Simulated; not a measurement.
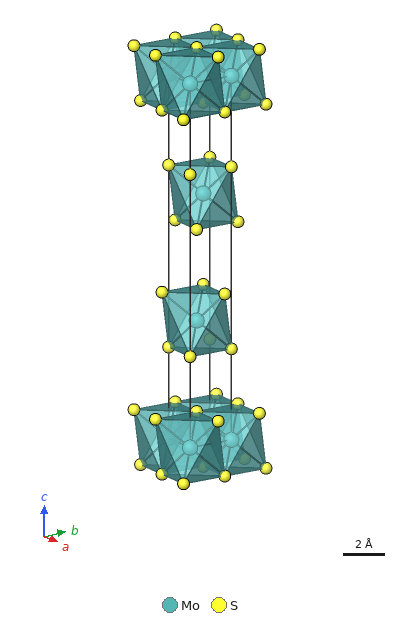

*The structure (polyhedral view of the cell 3 times as large as that of the calculation, set on its symmetry axes, seen slightly off an axis; polyhedra are completed across the faces of the cell).*

## Single-point calculation, with input and output: MoS₂ (part 1 of 2)

MoS₂ (R-3m, 3 atoms in the cell), computed with DFT r2SCAN+U, scalar-relativistic, plane waves, PAW, Ueff = 4 eV on Mo atom 1 d, spin-polarised.

The structure derives from an entry of the Crystallography Open Database. It belongs to a series of runs on one base structure; here: random orbitals: harmonics, high filling.

## Log
```
Warning: crystal.symmetry: narrowed to the stabiliser of the occupation matrices — unitary ops 12 → 4; lowered by the specified shell (site 0, l: d); largest admitted image defect 4.4e-16, smallest excluded 7.1e-1 — at a splitting's scale: the group the occupation matrices' own texture admits
basis.fft_grid_basis auto: the FFT boxes are laid along the combinations [[1, -1, 0], [0, 1, 0], [0, -1, 1]] of the cell's own vectors, 3.171, 6.383 and 3.171 Å long. The dense box has 24×48×24 points. Along the cell's own vectors, as sized, it would have 48×48×48, 4.00 times as many. Of the 12 symmetry operations that the crystal satisfies within crystal.symmetry.tolerance (time reversal apart; of a slab, those that keep its plane) the dense box along the cell's own vectors carries 12, and the one as laid loses 8 of those. basis.fft_grid_basis: typed keeps the cell's own vectors: state it where this run's energies or levels are differenced outside the engine with another run's, or held beside a run that keeps those vectors. Those combinations have planes normal to reciprocal vector 3, as the cell's own vectors have. Each planar average written beside output.write_density, output.write_potential has a row for each plane of the box: 24. The volumetric files lie along those combinations, not along the cell's own vectors: a cube or XSF file states them, and fields.json those of NumPy files.
Mo: projections on atomic orbitals take those of the free atom [Ar 3d10] 4s2 4p6 4d5 5s1, of charge +0.00 (hamiltonian.pseudopotentials.projection_atoms); the dataset's partial waves leave at most 6.0e-6 of an orbital's norm unspanned inside its sphere
S: projections on atomic orbitals take those of the free atom [Ne] 3s2 3p4, of charge +0.00 (hamiltonian.pseudopotentials.projection_atoms); the dataset's partial waves leave at most 1.6e-7 of an orbital's norm unspanned inside its sphere
Engine: dft, aarch64-unknown-linux-gnu
Pseudopotentials: kind: paw
Pseudopotential: Mo, paw, valence charge 14, recommended cutoff 500 eV (meta_gga), Mo.paw
Pseudopotential: S, paw, valence charge 6, recommended cutoff 500 eV (meta_gga), S.paw
Functional definition: r2SCAN
  parameter k0 = 0.174
  parameter k1 = 0.065
  parameter a1 = 4.9479
  exchange = r2scan_x(k0 = k0, k1 = k1, a1 = a1)
  correlation = r2scan_c
Crystal: 3 atoms, lattice volume = 53.250 Å³
Basis set: ecut = 500 eV, 1355 PW (Γ), FFT grids on a1−a2, a2, −a2+a3, exchange–correlation on 96×192×96 points (64 copies of the dense FFT grid, shifted against one another)
Bands: 18, of which v1, the nominal top of the filled ones, is band 13 counted from 1 (12 counted from 0)
Symmetry: 4 space group operations
k-points: 100 of 343
Non-local potential: Mo, projectors of the file, l = 0: 3, l = 1: 2, l = 2: 2, l = 3: 1
Non-local potential: S, projectors of the file, l = 0: 2, l = 1: 2, l = 2: 2
PAW form: soft (Blöchl's): semilocal exchange-correlation on the pseudo side does not see the compensation charge
PAW frozen core: Mo, regenerated for the run's functional (the file was generated under x = pbe(κ = 0.804, μ = 0.2195149727645171), c = pbe(β = 0.06672455060314922))
PAW frozen core: S, regenerated for the run's functional (the file was generated under x = pbe(κ = 0.804, μ = 0.2195149727645171), c = pbe(β = 0.06672455060314922))
PAW one-centre angular grid: Mo, 590 points (default); XC on 160 Gauss nodes
PAW one-centre angular grid: S, 302 points (default); XC on 160 Gauss nodes
Initial density: superposition of atomic densities (chi_scale 0.1, normalization cell)
Starting moments: Σ|m| = 2 μB on 1 of 3 sites
Initial wavefunctions: pseudopotential atomic-orbital guess
Functional: x = r2scan, c = r2scan; τ floored in thin density (d = 2e-4 eV/Å³)
SCF iter   1: F=—  HF=-6775.227187 eV  |F-HF|=—  |Δ(HF+E_count)|=         —  Δρ=8.29e-2 (↑8.29e-2 ↓4.25e-2)  dr2=1.10e1  dr2_τ=1.75e-1  dr2_m=6.98e-1  M=1.035 μB ∫|m|=1.346 μB  β_m=0.30  ethr=3.10e-3  ⟨swp⟩=6.1  Hψ=20190  notcnv=0
preconditioner: auto → Kerker (q_TF=auto, 2.421 Å⁻¹)  [metal: Δε(μ)=0.050 eV  Ē_g=10.870 eV  σ=0.050 eV  W_gap=0.43  n_scr=16 (ndim 8)  ℏωp=21.6 eV  f_vac=0.002  D(μ)=1.15/eV (n_scr^D=2)]
spin=Collinear: Kerker preconditioning applied to the charge; magnetization (m = ρ↑ − ρ↓) channel mixes plain (no charge-response kernel on spin).
SCF iter   2: F=—  HF=-6773.764270 eV  |F-HF|=—  |Δ(HF+E_count)|=    1.46e0  Δρ=5.09e-2 (↑5.09e-2 ↓2.97e-2)  dr2=3.76e0  dr2_τ=2.69e-2  dr2_m=3.07e-1  M=1.080 μB ∫|m|=1.423 μB  β_m=0.30  ethr=3.10e-3  ⟨swp⟩=3.1  Hψ=8659  notcnv=0  defer=140  κ⁻¹=1.0e0(r=1)
SCF iter   3: F=—  HF=-6773.142357 eV  |F-HF|=—  |Δ(HF+E_count)|=   6.22e-1  Δρ=2.28e-2 (↑1.52e-2 ↓2.28e-2)  dr2=2.15e-1  dr2_τ=5.27e-2  dr2_m=1.27e-1  M=1.066 μB ∫|m|=1.473 μB  β_m=0.30  ethr=3.10e-3  ⟨swp⟩=3.1  Hψ=8120  notcnv=0  defer=140  κ⁻¹=7.6e-4(r=2)
SCF iter   4: F=—  HF=-6773.367625 eV  |F-HF|=—  |Δ(HF+E_count)|=   2.25e-1  Δρ=2.43e-2 (↑2.43e-2 ↓1.27e-2)  dr2=7.39e-1  dr2_τ=1.47e-2  dr2_m=8.97e-2  M=1.027 μB ∫|m|=1.425 μB  β_m=0.30  ethr=8.28e-4  ⟨swp⟩=3.0  Hψ=8844  notcnv=0  defer=121  κ⁻¹=1.8e-4(r=3)
SCF iter   5: F=—  HF=-6773.262455 eV  |F-HF|=—  |Δ(HF+E_count)|=   1.05e-1  Δρ=1.05e-2 (↑8.40e-3 ↓1.05e-2)  dr2=2.42e-2  dr2_τ=8.33e-3  dr2_m=4.12e-2  M=1.013 μB ∫|m|=1.442 μB  β_m=1.00  ethr=8.28e-4  ⟨swp⟩=3.0  Hψ=7556  notcnv=0  defer=119  κ⁻¹=2.1e-5(r=4)
SCF iter   6: F=—  HF=-6773.306294 eV  |F-HF|=—  |Δ(HF+E_count)|=   4.38e-2  Δρ=3.07e-3 (↑1.94e-3 ↓3.07e-3)  dr2=4.16e-3  dr2_τ=4.79e-4  dr2_m=2.73e-3  M=0.941 μB ∫|m|=1.409 μB  β_m=0.30  ethr=9.30e-5  ⟨swp⟩=2.0  Hψ=8144  notcnv=0  defer=128  κ⁻¹=1.2e-5(r=5)
SCF iter   7: F=—  HF=-6773.307426 eV  |F-HF|=—  |Δ(HF+E_count)|=   1.13e-3  Δρ=2.65e-3 (↑2.01e-3 ↓2.65e-3)  dr2=1.43e-3  dr2_τ=6.73e-5  dr2_m=2.54e-3  M=0.913 μB ∫|m|=1.389 μB  β_m=1.20  ethr=1.60e-5  ⟨swp⟩=1.3  Hψ=3580  notcnv=0  defer=127
Mixer restart at iter 7: flushing history
spin-set hold released at iteration 7 (site moments contracting): the magnetisation degrees of freedom join the quasi-Newton model from the next iteration; the mixer history was flushed
SCF iter   8: F=—  HF=-6773.311910 eV  |F-HF|=—  |Δ(HF+E_count)|=   4.48e-3  Δρ=1.56e-3 (↑1.29e-3 ↓1.56e-3)  dr2=5.03e-4  dr2_τ=1.59e-4  dr2_m=9.37e-4  M=0.844 μB ∫|m|=1.345 μB  β_m=1.20  ethr=5.49e-6  ⟨swp⟩=2.0  Hψ=6398  notcnv=0  defer=127  κ⁻¹=1.0e0(r=1)
SCF iter   9: F=—  HF=-6773.317275 eV  |F-HF|=—  |Δ(HF+E_count)|=   5.37e-3  Δρ=1.37e-3 (↑1.37e-3 ↓1.37e-3)  dr2=2.73e-4  dr2_τ=1.19e-4  dr2_m=8.67e-4  M=0.739 μB ∫|m|=1.284 μB  β_m=1.20  ethr=1.93e-6  ⟨swp⟩=2.8  Hψ=7367  notcnv=0  defer=126  κ⁻¹=8.7e-2(r=2)
SCF iter  10: F=—  HF=-6773.321265 eV  |F-HF|=—  |Δ(HF+E_count)|=   3.99e-3  Δρ=9.08e-4 (↑9.08e-4 ↓7.45e-4)  dr2=2.04e-4  dr2_τ=4.25e-5  dr2_m=2.83e-4  M=0.684 μB ∫|m|=1.251 μB  β_m=1.20  ethr=1.05e-6  ⟨swp⟩=3.1  Hψ=7833  notcnv=0  defer=126  κ⁻¹=7.8e-2(r=3)
SCF iter  11: F=—  HF=-6773.323646 eV  |F-HF|=—  |Δ(HF+E_count)|=   2.38e-3  Δρ=3.56e-4 (↑2.98e-4 ↓3.56e-4)  dr2=1.72e-4  dr2_τ=3.86e-6  dr2_m=2.22e-5  M=0.676 μB ∫|m|=1.238 μB  β_m=1.20  ethr=7.86e-7  ⟨swp⟩=2.1  Hψ=6191  notcnv=0  defer=126  κ⁻¹=4.7e-2(r=4)
SCF iter  12: F=—  HF=-6773.324500 eV  |F-HF|=—  |Δ(HF+E_count)|=   8.54e-4  Δρ=2.85e-4 (↑2.17e-4 ↓2.85e-4)  dr2=1.20e-4  dr2_τ=1.62e-6  dr2_m=1.10e-5  M=0.667 μB ∫|m|=1.231 μB  β_m=1.20  ethr=6.63e-7  ⟨swp⟩=2.0  Hψ=6158  notcnv=0  defer=126  κ⁻¹=4.5e-3(r=5)
SCF iter  13: F=—  HF=-6773.325110 eV  |F-HF|=—  |Δ(HF+E_count)|=   6.10e-4  Δρ=2.31e-4 (↑2.31e-4 ↓1.80e-4)  dr2=4.29e-5  dr2_τ=2.09e-6  dr2_m=1.41e-5  M=0.670 μB ∫|m|=1.230 μB  β_m=1.20  ethr=4.61e-7  ⟨swp⟩=2.0  Hψ=6107  notcnv=0  defer=126  κ⁻¹=3.2e-3(r=6)
SCF iter  14: F=—  HF=-6773.325013 eV  |F-HF|=—  |Δ(HF+E_count)|=   9.74e-5  Δρ=2.35e-4 (↑2.35e-4 ↓2.19e-4)  dr2=1.07e-5  dr2_τ=2.92e-6  dr2_m=2.37e-5  M=0.667 μB ∫|m|=1.226 μB  β_m=1.20  ethr=1.65e-7  ⟨swp⟩=2.0  Hψ=6152  notcnv=0  defer=126  κ⁻¹=2.1e-3(r=7)
SCF iter  15: F=—  HF=-6773.325018 eV  |F-HF|=—  |Δ(HF+E_count)|=   5.54e-6  Δρ=1.15e-4 (↑1.15e-4 ↓1.12e-4)  dr2=4.76e-6  dr2_τ=6.42e-7  dr2_m=4.67e-6  M=0.654 μB ∫|m|=1.219 μB  β_m=1.20  ethr=4.10e-8  ⟨swp⟩=3.1  Hψ=8053  notcnv=0  defer=126  κ⁻¹=5.8e-4(r=8)
SCF iter  16: F=—  HF=-6773.325103 eV  |F-HF|=—  |Δ(HF+E_count)|=   8.45e-5  Δρ=9.78e-5 (↑8.67e-5 ↓9.78e-5)  dr2=2.71e-6  dr2_τ=4.23e-7  dr2_m=3.28e-6  M=0.656 μB ∫|m|=1.221 μB  β_m=1.20  ethr=1.83e-8  ⟨swp⟩=2.0  Hψ=6182  notcnv=0  defer=126  κ⁻¹=6.2e-4(r=8)
SCF iter  17: F=—  HF=-6773.325169 eV  |F-HF|=—  |Δ(HF+E_count)|=   6.62e-5  Δρ=2.96e-5 (↑2.96e-5 ↓2.76e-5)  dr2=5.31e-7  dr2_τ=2.08e-8  dr2_m=2.25e-7  M=0.662 μB ∫|m|=1.224 μB  β_m=1.20  ethr=1.04e-8  ⟨swp⟩=3.4  Hψ=7801  notcnv=0  defer=126  κ⁻¹=1.7e-4(r=8)
SCF iter  18: F=—  HF=-6773.325173 eV  |F-HF|=—  |Δ(HF+E_count)|=   4.37e-6  Δρ=1.52e-5 (↑9.96e-6 ↓1.52e-5)  dr2=9.30e-8  dr2_τ=4.99e-9  dr2_m=4.52e-8  M=0.663 μB ∫|m|=1.225 μB  β_m=1.20  ethr=2.04e-9  ⟨swp⟩=3.0  Hψ=7625  notcnv=0  defer=126  κ⁻¹=1.1e-4(r=8)
SCF iter  19: F=—  HF=-6773.325174 eV  |F-HF|=—  |Δ(HF+E_count)|=   2.45e-7  Δρ=8.98e-6 (↑6.32e-6 ↓8.98e-6)  dr2=5.86e-8  dr2_τ=1.14e-9  dr2_m=3.45e-9  M=0.663 μB ∫|m|=1.226 μB  β_m=1.20  ethr=3.58e-10  ⟨swp⟩=2.0  Hψ=6111  notcnv=0  defer=126  κ⁻¹=6.3e-5(r=8)
SCF iter  20: F=—  HF=-6773.325174 eV  |F-HF|=—  |Δ(HF+E_count)|=   3.10e-7  Δρ=5.24e-6 (↑4.51e-6 ↓5.24e-6)  dr2=2.19e-8  dr2_τ=5.30e-10  dr2_m=2.32e-9  M=0.663 μB ∫|m|=1.225 μB  β_m=1.20  ethr=2.25e-10  ⟨swp⟩=2.0  Hψ=6042  notcnv=0  defer=126  κ⁻¹=5.3e-5(r=8)
SCF iter  21: F=—  HF=-6773.325174 eV  |F-HF|=—  |Δ(HF+E_count)|=   1.46e-7  Δρ=1.57e-6 (↑1.57e-6 ↓1.24e-6)  dr2=1.84e-9  dr2_τ=5.21e-11  dr2_m=2.51e-10  M=0.663 μB ∫|m|=1.225 μB  β_m=1.20  ethr=8.43e-11  ⟨swp⟩=2.0  Hψ=6099  notcnv=0  defer=126  κ⁻¹=3.2e-9(r=8)
Mixer restart at iter 21: flushing history
SCF iter  22: F=-6775.820341 eV  HF=-6773.325174 eV  |F-HF|=2.50e0  |Δ(HF+E_count)|=         —  Δρ=1.60e-6 (↑1.60e-6 ↓1.30e-6)  dr2=1.93e-9  dr2_τ=5.98e-11  dr2_m=2.91e-10  M=0.663 μB ∫|m|=1.225 μB  β_m=1.20  ethr=7.07e-12  ⟨swp⟩=1.4  Hψ=3612  notcnv=0  defer=126
SCF iter  23: F=-6776.023242 eV  HF=-6774.650195 eV  |F-HF|=1.37e0  |Δ(HF+E_count)|=    1.33e0  Δρ=6.67e-3 (↑3.99e-3 ↓6.67e-3)  dr2=1.33e-1  dr2_τ=1.57e-3  dr2_m=2.12e-3  M=0.602 μB ∫|m|=1.163 μB  β_m=1.20  ethr=7.07e-12  ⟨swp⟩=23.4  Hψ=51813  notcnv=0  κ⁻¹=1.0e0(r=1)
SCF iter  24: F=-6776.056564 eV  HF=-6776.010432 eV  |F-HF|=4.61e-2  |Δ(HF+E_count)|=    1.36e0  Δρ=9.88e-3 (↑7.82e-3 ↓9.88e-3)  dr2=3.88e-1  dr2_τ=9.57e-4  dr2_m=2.41e-3  M=0.415 μB ∫|m|=1.028 μB  β_m=1.20  ethr=7.07e-12  ⟨swp⟩=7.7  Hψ=21363  notcnv=0  defer=115  κ⁻¹=4.8e-2(r=2)
SCF iter  25: F=-6776.349227 eV  HF=-6776.334445 eV  |F-HF|=1.48e-2  |Δ(HF+E_count)|=   3.24e-1  Δρ=5.02e-3 (↑5.02e-3 ↓4.92e-3)  dr2=3.28e-2  dr2_τ=1.57e-3  dr2_m=2.96e-3  M=0.284 μB ∫|m|=0.879 μB  β_m=0.31  ethr=7.07e-12  ⟨swp⟩=8.3  Hψ=22053  notcnv=0  defer=153  κ⁻¹=5.5e-3(r=3)
SCF iter  26: F=-6776.357022 eV  HF=-6776.349147 eV  |F-HF|=7.87e-3  |Δ(HF+E_count)|=   1.47e-2  Δρ=3.48e-3 (↑3.48e-3 ↓3.39e-3)  dr2=1.86e-2  dr2_τ=1.54e-4  dr2_m=1.83e-3  M=0.272 μB ∫|m|=0.877 μB  β_m=1.19  ethr=7.07e-12  ⟨swp⟩=7.4  Hψ=19229  notcnv=0  defer=156  κ⁻¹=2.4e-3(r=4)
SCF iter  27: F=-6776.377037 eV  HF=-6776.375031 eV  |F-HF|=2.01e-3  |Δ(HF+E_count)|=   2.59e-2  Δρ=2.09e-3 (↑2.09e-3 ↓1.33e-3)  dr2=4.10e-3  dr2_τ=1.08e-4  dr2_m=7.60e-4  M=0.235 μB ∫|m|=0.842 μB  β_m=1.20  ethr=7.07e-12  ⟨swp⟩=7.2  Hψ=18943  notcnv=0  defer=154  κ⁻¹=8.9e-4(r=5)
SCF iter  28: F=-6776.382559 eV  HF=-6776.380220 eV  |F-HF|=2.34e-3  |Δ(HF+E_count)|=   5.19e-3  Δρ=1.20e-3 (↑1.20e-3 ↓8.01e-4)  dr2=1.18e-3  dr2_τ=3.39e-5  dr2_m=2.14e-4  M=0.225 μB ∫|m|=0.843 μB  β_m=1.20  ethr=7.07e-12  ⟨swp⟩=7.0  Hψ=17303  notcnv=0  defer=155  κ⁻¹=1.8e-4(r=6)
SCF iter  29: F=-6776.385320 eV  HF=-6776.383607 eV  |F-HF|=1.71e-3  |Δ(HF+E_count)|=   3.39e-3  Δρ=7.65e-4 (↑7.65e-4 ↓4.97e-4)  dr2=6.46e-4  dr2_τ=7.64e-6  dr2_m=5.36e-5  M=0.222 μB ∫|m|=0.853 μB  β_m=1.20  ethr=7.07e-12  ⟨swp⟩=6.5  Hψ=15655  notcnv=0  defer=155  κ⁻¹=8.3e-5(r=7)
SCF iter  30: F=-6776.387885 eV  HF=-6776.387559 eV  |F-HF|=3.26e-4  |Δ(HF+E_count)|=   3.95e-3  Δρ=3.89e-4 (↑3.27e-4 ↓3.89e-4)  dr2=1.72e-4  dr2_τ=4.67e-6  dr2_m=1.72e-5  M=0.224 μB ∫|m|=0.873 μB  β_m=1.20  ethr=7.07e-12  ⟨swp⟩=7.1  Hψ=16467  notcnv=0  defer=155  κ⁻¹=2.6e-5(r=8)
SCF iter  31: F=-6776.388187 eV  HF=-6776.387909 eV  |F-HF|=2.77e-4  |Δ(HF+E_count)|=   3.50e-4  Δρ=3.30e-4 (↑2.98e-4 ↓3.30e-4)  dr2=8.70e-5  dr2_τ=2.95e-6  dr2_m=1.97e-5  M=0.225 μB ∫|m|=0.872 μB  β_m=1.20  ethr=7.07e-12  ⟨swp⟩=5.3  Hψ=13154  notcnv=0  defer=156  κ⁻¹=1.5e-5(r=8)
SCF iter  32: F=-6776.388575 eV  HF=-6776.388300 eV  |F-HF|=2.75e-4  |Δ(HF+E_count)|=   3.91e-4  Δρ=3.16e-4 (↑1.73e-4 ↓3.16e-4)  dr2=4.57e-5  dr2_τ=1.22e-6  dr2_m=8.07e-6  M=0.226 μB ∫|m|=0.874 μB  β_m=1.20  ethr=7.07e-12  ⟨swp⟩=5.8  Hψ=13409  notcnv=0  defer=156  κ⁻¹=7.0e-6(r=8)
SCF iter  33: F=-6776.388942 eV  HF=-6776.388666 eV  |F-HF|=2.75e-4  |Δ(HF+E_count)|=   3.67e-4  Δρ=3.29e-4 (↑1.45e-4 ↓3.29e-4)  dr2=4.23e-5  dr2_τ=1.19e-6  dr2_m=9.79e-6  M=0.227 μB ∫|m|=0.874 μB  β_m=1.20  ethr=7.07e-12  ⟨swp⟩=5.4  Hψ=12888  notcnv=0  defer=156  κ⁻¹=4.6e-5(r=8)
SCF iter  34: F=-6776.388801 eV  HF=-6776.388528 eV  |F-HF|=2.73e-4  |Δ(HF+E_count)|=   1.38e-4  Δρ=3.28e-4 (↑1.53e-4 ↓3.28e-4)  dr2=4.21e-5  dr2_τ=1.27e-6  dr2_m=1.09e-5  M=0.227 μB ∫|m|=0.874 μB  β_m=1.20  ethr=7.07e-12  ⟨swp⟩=5.3  Hψ=12110  notcnv=0  defer=156  κ⁻¹=2.7e-6(r=8)
SCF iter  35: F=-6776.387908 eV  HF=-6776.387666 eV  |F-HF|=2.42e-4  |Δ(HF+E_count)|=   8.63e-4  Δρ=3.03e-4 (↑1.41e-4 ↓3.03e-4)  dr2=3.84e-5  dr2_τ=1.17e-6  dr2_m=8.84e-6  M=0.226 μB ∫|m|=0.873 μB  β_m=1.20  ethr=7.07e-12  ⟨swp⟩=6.4  Hψ=14572  notcnv=0  defer=156  κ⁻¹=1.9e-5(r=8)
SCF iter  36: F=-6776.385858 eV  HF=-6776.385656 eV  |F-HF|=2.01e-4  |Δ(HF+E_count)|=   2.01e-3  Δρ=3.18e-4 (↑1.62e-4 ↓3.18e-4)  dr2=3.13e-5  dr2_τ=2.23e-6  dr2_m=1.47e-5  M=0.216 μB ∫|m|=0.873 μB  β_m=1.20  ethr=7.07e-12  ⟨swp⟩=6.9  Hψ=17163  notcnv=0  defer=156  κ⁻¹=3.7e-5(r=8)
SCF iter  37: F=-6776.385479 eV  HF=-6776.385294 eV  |F-HF|=1.85e-4  |Δ(HF+E_count)|=   3.62e-4  Δρ=2.75e-4 (↑1.49e-4 ↓2.75e-4)  dr2=3.07e-5  dr2_τ=1.25e-6  dr2_m=8.62e-6  M=0.213 μB ∫|m|=0.875 μB  β_m=1.20  ethr=7.07e-12  ⟨swp⟩=6.0  Hψ=13883  notcnv=0  defer=158  κ⁻¹=3.5e-5(r=8)
SCF iter  38: F=-6776.384358 eV  HF=-6776.384160 eV  |F-HF|=1.98e-4  |Δ(HF+E_count)|=   1.13e-3  Δρ=3.04e-4 (↑1.46e-4 ↓3.04e-4)  dr2=4.20e-5  dr2_τ=9.21e-7  dr2_m=7.40e-6  M=0.208 μB ∫|m|=0.878 μB  β_m=1.20  ethr=7.07e-12  ⟨swp⟩=6.7  Hψ=15505  notcnv=0  defer=158  κ⁻¹=1.2e-3(r=8)
SCF iter  39: F=-6776.387397 eV  HF=-6776.387223 eV  |F-HF|=1.73e-4  |Δ(HF+E_count)|=   3.06e-3  Δρ=3.43e-4 (↑1.47e-4 ↓3.43e-4)  dr2=6.59e-5  dr2_τ=1.84e-6  dr2_m=1.47e-5  M=0.223 μB ∫|m|=0.876 μB  β_m=1.20  ethr=7.07e-12  ⟨swp⟩=7.2  Hψ=18352  notcnv=0  defer=159  κ⁻¹=9.3e-4(r=8)
SCF iter  40: F=-6776.394528 eV  HF=-6776.393891 eV  |F-HF|=6.37e-4  |Δ(HF+E_count)|=   6.67e-3  Δρ=1.08e-3 (↑4.89e-4 ↓1.08e-3)  dr2=4.23e-4  dr2_τ=2.74e-5  dr2_m=1.97e-4  M=0.212 μB ∫|m|=0.897 μB  β_m=1.20  ethr=7.07e-12  ⟨swp⟩=7.3  Hψ=19084  notcnv=0  defer=163  κ⁻¹=7.1e-5(r=8)
SCF iter  41: F=-6776.387830 eV  HF=-6776.387611 eV  |F-HF|=2.19e-4  |Δ(HF+E_count)|=   6.28e-3  Δρ=3.86e-4 (↑1.21e-4 ↓3.86e-4)  dr2=4.83e-5  dr2_τ=1.93e-6  dr2_m=1.70e-5  M=0.228 μB ∫|m|=0.876 μB  β_m=1.20  ethr=7.07e-12  ⟨swp⟩=7.2  Hψ=18796  notcnv=0  defer=164  κ⁻¹=5.4e-5(r=8)
```

Run time: the run behind this (3 atoms in its input) took 1.8 min on 4 threads of Arm Neoverse V1, with a peak memory of 0.91 GiB. Launch command: `dft run input.yaml --threads 4 --pin off --max-ram 6144MiB --backend cpu --events-out ev --progress --plain --runs-dir out`. The host was shared with other jobs. The program was a development build.
